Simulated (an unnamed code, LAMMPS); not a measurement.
# Structural relaxation of aqueous Li+ and F-, 2.9 mol of salt per kg of water on MgO(100), from a frame at 330 K (91 atoms)

Aim: bring aqueous Li+ and F-, 2.9 mol of salt per kg of water on MgO(100), from a frame at 330 K (91 atoms) to a nearby minimum of the energy and see what moves.

Calculated with the unnamed code; Kohn-Sham DFT, LDA, PAW (set soft_2), plane waves.

**1. The starting structure**

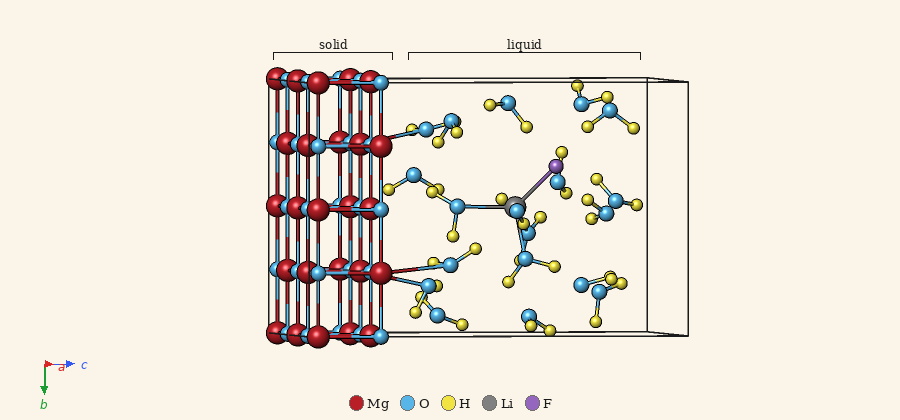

The starting structure, seen from the side, with the c axis across the page (magnesium red, oxygen blue, hydrogen yellow, lithium grey, fluorine purple). Bonds to atoms that aren't drawn are left out. Some periodic images of atoms are drawn too.

The cell holds 91 atoms: 16 Mg, 35 O, 38 H, 1 Li and 1 F. Cell: a = 8.420 Å, b = 8.420 Å, c = 12.720 Å, α = 90.0°, β = 90.0°, γ = 90.0°. It derives from MgO (MgO(100), 2 layers, 2 x 2 surface cells, a = 4.21 A). 19 H2O, 1 Li+, 1 F- placed at random, at 1.08 g/cm³, on a fixed slab of MgO(100), 2 layers, 2 x 2 surface cells, a = 4.21 Å, filling the gap to the slab's periodic image; overlaps pushed apart, then 10 ps at 420 K with Joung-Cheatham ions (J. Phys. Chem. B 112, 9020 (2008)); SPC/E water (Berendsen, Grigera and Straatsma, J. Phys. Chem. 91, 6269 (1987)); UFF radii (Rappe et al., J. Am. Chem. Soc. 114, 10024 (1992)) and scaled formal charges on the fixed solid. Snapshot after 20 ps at 330 K and fixed volume. Regions: solid, 32 atoms (16 Mg and 16 O); liquid, 59 atoms (19 O, 38 H, 1 Li and 1 F).

Before any run, some limits are plain. The network of contacts between molecules at the start is that of the classical potential that made the cell. The concentration wasn't checked against solubility and may exceed it. The functional has no dispersion term, which matters for the binding between molecules or layers, where LDA binds through overlap of densities alone. Sampling is at Γ alone, for a cell whose shortest periodic width is 8 Å.

**2. Making the structure**

A classical potential supplies the starting structure, since it reaches far longer times than DFT.

This step: classical MD, Joung-Cheatham ions (J. Phys. Chem. B 112, 9020 (2008)); SPC/E water (Berendsen, Grigera and Straatsma, J. Phys. Chem. 91, 6269 (1987)); UFF radii (Rappe et al., J. Am. Chem. Soc. 114, 10024 (1992)) and scaled formal charges on the fixed solid (LAMMPS 22 Jul 2025 - Update 4).

The input, in.lmp:

```
# aqueous Li+ and F-, 2.9 mol of salt per kg of water on MgO(100)
units real
atom_style full
boundary p p p
bond_style harmonic
angle_style harmonic
dihedral_style opls
improper_style harmonic
special_bonds lj 0 0 0.5 coul 0 0 0.75
read_data data.lmp
group solid id <= 32
group liq subtract all solid
fix hold solid setforce 0 0 0
neigh_modify exclude group solid solid
neigh_modify delay 0 every 1 check yes one 4000
comm_modify cutoff 12.0
timestep 0.5
thermo_style custom step time temp pe press density
compute tl liq temp
thermo_modify temp tl
thermo_modify norm yes
# push overlapping molecules apart
pair_style soft 2.6
pair_coeff * * 0.0
variable a equal ramp(1,60)
fix ad all adapt 1 pair soft a * * v_a
velocity liq create 420 51053 mom yes dist gaussian
fix lim liq nve/limit 0.03
fix lan liq langevin 420 420 50 51054 zero yes
thermo 1000
run 3000 post no
unfix ad
pair_style lj/cut/coul/long 7.6
pair_modify mix arithmetic
# [... 25 lines left out ...]
compute msd liq msd com yes
thermo 5000
fix md liq nvt temp 330 330 100
run 20000 post no
print "== T330: mean square displacement over the hold $(c_msd[4]:%.2f) A^2"
unfix md
uncompute msd
write_dump all custom T330.dump id type xs ys zs modify sort id
```

Run with:

```console
> lmp -in in.lmp -log none -nocite
```

The log of the run:

```text
LAMMPS (22 Jul 2025 - Update 4)
Reading data file ...
  orthogonal box = (0 0 0) to (8.42 8.42 12.72038)
  91 atoms
  orthogonal box = (0 0 0) to (8.42 8.42 12.72038)
  38 bonds
  19 angles
WARNING: Temperature for thermo pressure is not for group all
   Step          Time           Temp          PotEng         Press         Density
         0   0              420            0.22385985     7212.0779      1.8653989
      1000   500            433.24955      0.83928064     32081.847      1.8653989
      2000   1000           390.32886      0.60575122     28790.185      1.8653989
[... 35 lines left out ...]
[... 4 lines left out ...]
WARNING: Neighbor exclusions used with KSpace solver may give inconsistent Coulombic energies
   Step          Time           Temp          PotEng         Press         Density
[... 2 lines left out ...]
     25000   24000          289.6189      -29.966899      4466.9937      1.8653989
     30000   29000          271.01821     -29.832783      3302.3112      1.8653989
     35000   34000          239.97672     -30.020124      8469.081       1.8653989
     37000   36000          308.82609     -29.902415      3973.6723      1.8653989
== T330: mean square displacement over the hold 5.52 A^2
```

Hardware: 1 thread of Arm Neoverse V2, shared host.

The input also reads data.lmp (atoms, bonds and types; not printed here).

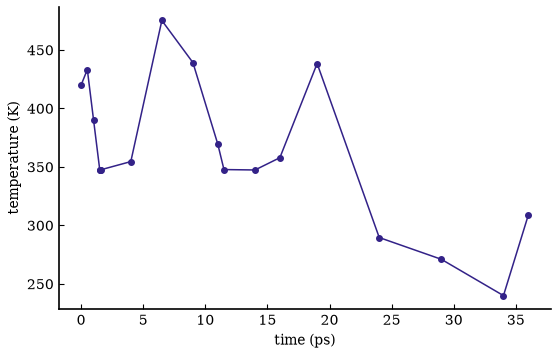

Temperature, plotted against time.

**3. Single point at the start**

A single point comes first, to see the forces before anything moves.

The input, input.yaml:

```yaml
crystal:
  lattice:
    - [8.42, 0.0, 0.0]
    - [0.0, 8.42, 0.0]
    - [0.0, 0.0, 12.72038]
  atoms:
    - { symbol: Mg, position: [0.0, 0.0, 0.0] }
    - { symbol: O, position: [0.25, 0.0, 0.0] }
    - { symbol: Mg, position: [0.0, 0.25, 0.16548] }
    - { symbol: O, position: [0.25, 0.25, 0.16548] }
    - { symbol: Mg, position: [0.25, 0.0, 0.16548] }
    - { symbol: O, position: [0.0, 0.0, 0.16548] }
    - { symbol: Mg, position: [0.25, 0.25, 0.0] }
    - { symbol: O, position: [0.0, 0.25, 0.0] }
    - { symbol: Mg, position: [0.0, 0.5, 0.0] }
    - { symbol: O, position: [0.25, 0.5, 0.0] }
    - { symbol: Mg, position: [0.0, 0.75, 0.16548] }
    - { symbol: O, position: [0.25, 0.75, 0.16548] }
    - { symbol: Mg, position: [0.25, 0.5, 0.16548] }
    - { symbol: O, position: [0.0, 0.5, 0.16548] }
    - { symbol: Mg, position: [0.25, 0.75, 0.0] }
    - { symbol: O, position: [0.0, 0.75, 0.0] }
    - { symbol: Mg, position: [0.5, 0.0, 0.0] }
    - { symbol: O, position: [0.75, 0.0, 0.0] }
    - { symbol: Mg, position: [0.5, 0.25, 0.16548] }
    - { symbol: O, position: [0.75, 0.25, 0.16548] }
    - { symbol: Mg, position: [0.75, 0.0, 0.16548] }
    - { symbol: O, position: [0.5, 0.0, 0.16548] }
    - { symbol: Mg, position: [0.75, 0.25, 0.0] }
    - { symbol: O, position: [0.5, 0.25, 0.0] }
    - { symbol: Mg, position: [0.5, 0.5, 0.0] }
    - { symbol: O, position: [0.75, 0.5, 0.0] }
    - { symbol: Mg, position: [0.5, 0.75, 0.16548] }
    - { symbol: O, position: [0.75, 0.75, 0.16548] }
    - { symbol: Mg, position: [0.75, 0.5, 0.16548] }
    - { symbol: O, position: [0.5, 0.5, 0.16548] }
    - { symbol: Mg, position: [0.75, 0.75, 0.0] }
    - { symbol: O, position: [0.5, 0.75, 0.0] }
    - { symbol: O, position: [0.52533, 0.52529, 0.81159] }
    - { symbol: H, position: [0.41601, 0.54771, 0.78468] }
    - { symbol: H, position: [0.58838, 0.47024, 0.75582] }
    - { symbol: O, position: [0.60204, 0.08831, 0.54407] }
    - { symbol: H, position: [0.61314, 0.18226, 0.5916] }
    - { symbol: H, position: [0.68409, 0.09405, 0.48736] }
    - { symbol: O, position: [0.16742, 0.40703, 0.72175] }
    - { symbol: H, position: [0.1699, 0.2894, 0.73247] }
    - { symbol: H, position: [0.06933, 0.45178, 0.75472] }
    - { symbol: O, position: [0.43692, 0.19395, 0.34544] }
    - { symbol: H, position: [0.43922, 0.16302, 0.42132] }
    - { symbol: H, position: [0.32442, 0.19705, 0.32033] }
    - { symbol: O, position: [0.84278, 0.15435, 0.36874] }
    - { symbol: H, position: [0.7695, 0.23816, 0.34136] }
    - { symbol: H, position: [0.95366, 0.19679, 0.37087] }
    - { symbol: O, position: [0.57106, 0.4952, 0.41371] }
    - { symbol: H, position: [0.56287, 0.61252, 0.40277] }
    - { symbol: H, position: [0.52207, 0.4387, 0.35264] }
    - { symbol: O, position: [0.52691, 0.11941, 0.82082] }
    - { symbol: H, position: [0.56193, 0.18275, 0.7585] }
    - { symbol: H, position: [0.52177, 0.18991, 0.884] }
    - { symbol: O, position: [0.35498, 0.60434, 0.62269] }
    - { symbol: H, position: [0.27546, 0.54305, 0.66469] }
    - { symbol: H, position: [0.31239, 0.71287, 0.60771] }
    - { symbol: O, position: [0.17337, 0.10031, 0.78399] }
    - { symbol: H, position: [0.24347, 0.07161, 0.84454] }
    - { symbol: H, position: [0.07824, 0.02921, 0.78346] }
    - { symbol: O, position: [0.32086, 0.93372, 0.62949] }
    - { symbol: H, position: [0.43407, 0.96805, 0.62257] }
    - { symbol: H, position: [0.27074, 0.99, 0.69025] }
    - { symbol: O, position: [0.20012, 0.93007, 0.4008] }
    - { symbol: H, position: [0.15983, 0.96746, 0.47049] }
    - { symbol: H, position: [0.11913, 0.85942, 0.36734] }
    - { symbol: O, position: [0.67188, 0.83097, 0.77733] }
    - { symbol: H, position: [0.66659, 0.94892, 0.76879] }
    - { symbol: H, position: [0.61228, 0.79912, 0.84198] }
    - { symbol: O, position: [0.97238, 0.50701, 0.52769] }
    - { symbol: H, position: [0.04209, 0.4749, 0.58769] }
    - { symbol: H, position: [0.87426, 0.55907, 0.55552] }
    - { symbol: O, position: [0.7031, 0.69951, 0.57876] }
    - { symbol: H, position: [0.65791, 0.79147, 0.53902] }
    - { symbol: H, position: [0.71819, 0.73008, 0.65407] }
    - { symbol: O, position: [0.8751, 0.46985, 0.79878] }
    - { symbol: H, position: [0.80592, 0.48698, 0.86166] }
    - { symbol: H, position: [0.8283, 0.38463, 0.75363] }
    - { symbol: O, position: [0.97937, 0.71932, 0.35125] }
    [... 7 atom lines left out ...]
    - { symbol: H, position: [0.03675, 0.7831, 0.87467] }
    - { symbol: O, position: [0.4795, 0.8095, 0.34732] }
    - { symbol: H, position: [0.3718, 0.81106, 0.38043] }
    - { symbol: H, position: [0.49909, 0.91291, 0.31089] }
    - { symbol: Li, position: [0.56017, 0.49861, 0.56756] }
    - { symbol: F, position: [0.65914, 0.33657, 0.66464] }
kpoints:
  mp_grid: { grid: [1, 1, 1] }
hamiltonian:
  xc: lda
scf:
  occupations: { method: fixed }
output:
  forces: true
  stress: true
  populations: true
  dos:
    method: { smearing: { sigma: 0.1 } }
    de: 0.1
    projected:
      site_lists:
        F: [F]
        H: [H]
        Li: [Li]
        Mg: [Mg]
        O: [O]
        solid: [0, 1, 2, 3, 4, 5, 6, 7, 8, 9, 10, 11, 12, 13, 14, 15, 16, 17, 18, 19, 20, 21, 22, 23, 24, 25, 26, 27, 28, 29, 30, 31]
        liquid: [32, 33, 34, 35, 36, 37, 38, 39, 40, 41, 42, 43, 44, 45, 46, 47, 48, 49, 50, 51, 52, 53, 54, 55, 56, 57, 58, 59, 60, 61, 62, 63, 64, 65, 66, 67, 68, 69, 70, 71, 72, 73, 74, 75, 76, 77, 78, 79, 80, 81, 82, 83, 84, 85, 86, 87, 88, 89, 90]
  eigenvalues: true
```

Run with:

```console
> dft run input.yaml --threads 4 --pin off --max-ram 8192MiB --backend cpu --events-out ev --progress --plain --runs-dir out
```

The log of the run:

```text
Engine: dft, aarch64-unknown-linux-gnu
Pseudopotentials: kind: paw
Pseudopotential: Mg, paw, valence charge 10, recommended cutoff 420 eV (normal), Mg.paw
Pseudopotential: O, paw, valence charge 6, recommended cutoff 420 eV (normal), O.paw
Pseudopotential: H, paw, valence charge 1, recommended cutoff 420 eV (normal), H.paw
Pseudopotential: Li, paw, valence charge 3, recommended cutoff 420 eV (normal), Li.paw
Pseudopotential: F, paw, valence charge 7, recommended cutoff 420 eV (normal), F.paw
[... 3 lines on functional and potentials left out ...]
Crystal: 91 atoms, lattice volume = 901.829 Å³
Basis set: ecut = 420 eV, 17551 PW (Γ)
Bands: 300, of which v1, the nominal top of the filled ones, is band 209 counted from 1 (208 counted from 0)
Symmetry: 1 space group operations
Space group: P1 (ITA 1), of the structure as read, at distance tolerance 9.7e-5 Å
k-points: 1
[... 14 lines on functional and potentials left out ...]
Initial density: superposition of atomic densities (neutral atoms: chi_scale 0, normalization atom), corrected by the library's trained network
Initial wavefunctions: pseudopotential atomic-orbital guess
Functional: x = slater, c = lda
SCF iter   1: F=—  HF=-51500.676172 eV  |F-HF|=—  |Δ(HF+E_count)|=         —  Δρ=1.24e-2  dr2=1.13e0  ethr=1.77e-3  ⟨swp⟩=5.0  Hψ=1005  notcnv=0  defer=89
preconditioner: auto → Resta (q_TF=auto, 2.400 Å⁻¹)  ε∞=2.7  [insulator: Δε(μ)=2.772 eV  Ē_g=16.005 eV  n_scr=204 (ndim 8)  ℏωp=21.0 eV  f_vac=0.210  ε∞_Penn≈2.7]
SCF iter   2: F=—  HF=-51500.336324 eV  |F-HF|=—  |Δ(HF+E_count)|=   3.40e-1  Δρ=4.82e-3  dr2=1.06e-1  ethr=2.71e-4  ⟨swp⟩=2.0  Hψ=498  notcnv=0  defer=86
SCF iter   3: F=—  HF=-51500.302462 eV  |F-HF|=—  |Δ(HF+E_count)|=   3.39e-2  Δρ=2.02e-3  dr2=3.19e-2  ethr=2.54e-5  ⟨swp⟩=2.0  Hψ=364  notcnv=0  defer=89
SCF iter   4: F=—  HF=-51500.292674 eV  |F-HF|=—  |Δ(HF+E_count)|=   9.79e-3  Δρ=4.99e-4  dr2=2.32e-3  ethr=7.64e-6  ⟨swp⟩=2.0  Hψ=413  notcnv=0  defer=89
SCF iter   5: F=—  HF=-51500.292310 eV  |F-HF|=—  |Δ(HF+E_count)|=   3.63e-4  Δρ=2.54e-4  dr2=4.85e-4  ethr=5.56e-7  ⟨swp⟩=3.0  Hψ=369  notcnv=0  defer=89
SCF iter   6: F=—  HF=-51500.292265 eV  |F-HF|=—  |Δ(HF+E_count)|=   4.51e-5  Δρ=8.66e-5  dr2=6.23e-5  ethr=1.16e-7  ⟨swp⟩=2.0  Hψ=362  notcnv=0  defer=85
SCF iter   7: F=—  HF=-51500.292223 eV  |F-HF|=—  |Δ(HF+E_count)|=   4.23e-5  Δρ=6.16e-5  dr2=2.68e-5  ethr=1.49e-8  ⟨swp⟩=2.0  Hψ=444  notcnv=0  defer=83
SCF iter   8: F=—  HF=-51500.292219 eV  |F-HF|=—  |Δ(HF+E_count)|=   4.05e-6  Δρ=1.07e-5  dr2=1.08e-6  ethr=6.41e-9  ⟨swp⟩=2.0  Hψ=362  notcnv=0  defer=83
SCF iter   9: F=—  HF=-51500.292220 eV  |F-HF|=—  |Δ(HF+E_count)|=   4.81e-7  Δρ=7.79e-6  dr2=4.44e-7  ethr=2.59e-10  ⟨swp⟩=3.0  Hψ=417  notcnv=0  defer=83
SCF iter  10: F=—  HF=-51500.292220 eV  |F-HF|=—  |Δ(HF+E_count)|=   2.10e-8  Δρ=4.14e-6  dr2=1.25e-7  ethr=1.06e-10  ⟨swp⟩=3.0  Hψ=363  notcnv=0  defer=83
SCF iter  11: F=-51500.292220 eV  HF=-51500.292220 eV  |F-HF|=6.93e-9  |Δ(HF+E_count)|=   3.94e-9  Δρ=7.89e-7  dr2=7.96e-9  ethr=2.39e-11  ⟨swp⟩=15.0  Hψ=1959  notcnv=0
SCF 1 converged in 11 iterations: F = -51500.292220 eV  dr2 = 7.96e-9
  greatest PAW one-centre occupation: 1.000 electrons in one spin orbital (limit 2), on the Mg atom at site 28 (counted from 0), in its partial waves of l = 1
SCF converged after 11 iterations
Free energy (F): -51500.292220 eV
Harris-Foulkes:  -51500.292220 eV  (|F-HF|=6.93e-9)
Internal energy: -51500.292220 eV  (E = F + TS)
E sigma→0 (E₀):  -51500.292220 eV
Fermi energy:    1.584816 eV
--- Per-component energies (eV) ---
  E_band       = -7465.400825
  E_kinetic    = 8069.957708
  E_local      = -77160.696813  (includes V_loc(G=0)·N_el)
  E_nonlocal   = 3385.838383
  E_hartree    = 32249.103508
  E_xc         = -3414.838668
  E_vxc        = -4405.859722  (∫ρ·V_xc dr)
  E_paw        = -9722.103173  (= ΣΔE_a)
  E_vpaw       = -1852.894277  (= ΣTr[D̂ρ^β])
  E_aug_tail   = 0.049354  (compensation charges beyond the density's cutoff)
  E_ewald      = -4913.515692
  E_core_change = 5.913173  (= ΣΔE_core)
  E_smearing   = -0.000000  (= −TS)
  E_closure    = 0.000000  (closes the sum)
  Σ components = -51500.292220   (vs F -51500.292220, Δ=0.00e0)
--- Forces (eV/Å), atoms counted from 1 ---
  atom   1  Mg    -0.34674858     0.45999123     0.71229168
  atom   2  O      0.08187610     0.05758950    -0.82994113
  atom   3  Mg    -0.02653014    -0.67140028    -0.49475977
  atom   4  O      0.04235233    -0.14457907    -0.15542632
  atom   5  Mg    -0.19126222    -0.17974504    -0.06685716
  atom   6  O      0.09056166    -0.13982768    -0.30168528
  atom   7  Mg    -0.41651633     0.42738846     0.65699900
  atom   8  O     -0.05484480     0.01698843    -0.02123898
  atom   9  Mg     0.40841596    -0.49222625     0.28695209
  atom  10  O     -0.16447586     0.07820515    -0.07239640
  atom  11  Mg     0.57746865     0.29380661     0.03603940
  atom  12  O     -0.20653640    -0.03555840    -0.35920056
  atom  13  Mg     0.38961815     0.14191980    -0.33570246
  atom  14  O     -0.15669802    -0.19108840     0.30294082
[...]
atom  90  Li    -0.11654700     0.10234995     0.18346907
  atom  91  F     -0.42180158     0.14837830     0.10620885
  max |Σ_I F_I| component: 6.99e-5 eV/Å
--- Stress (GPa, compression-positive) ---
       -8.223372       0.163176       0.050285
        0.163176      -8.075260       0.945123
        0.050285       0.945123      -4.097019
  P = ⅓ Tr σ = -6.7986 GPa (-67.986 kbar)
--- Band table (eV) ---
  k-point 0: bands = ["-70.5674", "-70.4973", "-70.4819", "-70.4777", [... 284 levels ...], "13.2118", "13.2222", "13.2657", "13.3997", "13.4368", "13.5099", "13.5631", "13.6094", "13.7048", "13.7207", "13.7639", "13.8017"]
--- Löwdin populations: 91 sites ---
  site symbol       q [e]
     0     Mg      8.4701
     1      O      7.3283
     2     Mg      8.4664
[...]
90      F      7.6197
  spilling = 0.009875 (of n_electrons = 418.000000)
```

It took 8.9 s on 4 threads of Arm Neoverse V2, shared host; peak memory 1 GiB; 32 s of CPU time.

Read from the output:

```
free energy                                      : -51500.2922 eV
free energy per atom                             : -565.9373 eV/atom
SCF cycles                                       : 11
pressure                                         : -6.799 GPa
r.m.s. force component                           : 0.3948 eV/Å
longest force                                    : 1.47 eV/Å
Fermi energy                                     : 1.585 eV
gap (highest filled to lowest empty level) : 2.986 eV
spilling of the projection                       : 0.009875
```

The r.m.s. force component of 0.39 eV/Å and the pressure of -6.8 GPa set the starting point.

Neighbours are counted within 1.21 Å (H-O), 2.62 Å (O-Mg), 2.48 Å (O-Li), 2.43 Å (F-Li).

Length of the force by element and coordination:

```tsv
element	coordination	atoms	mean length of the force (eV/Å)	spread	least	most
F	all	1	0.460	0	0.460	0.460
H	all	38	0.717	0.243	0.232	1.17
Li	all	1	0.240	0	0.240	0.240
Mg	all	16	0.684	0.216	0.271	1.13
Mg	5	11	0.723	0.238	0.271	1.13
Mg	6	5	0.598	0.119	0.411	0.733
O	all	35	0.513	0.294	0.0612	1.47
O	2	11	0.578	0.227	0.246	1.15
O	3	8	0.698	0.385	0.307	1.47
O	5	16	0.377	0.203	0.0612	0.836
```

(Part 1 of 3 ends here.)

[Logs are printed without paths, hosts, clocks, repeated set-up lines and the standing remarks that a program may print on its own settings, such as how far it seeks lower states.]

[Hosts, paths, dates, database ids (printed as entryN), source tags and the programs' standing remarks are cut or masked in the printed files.]
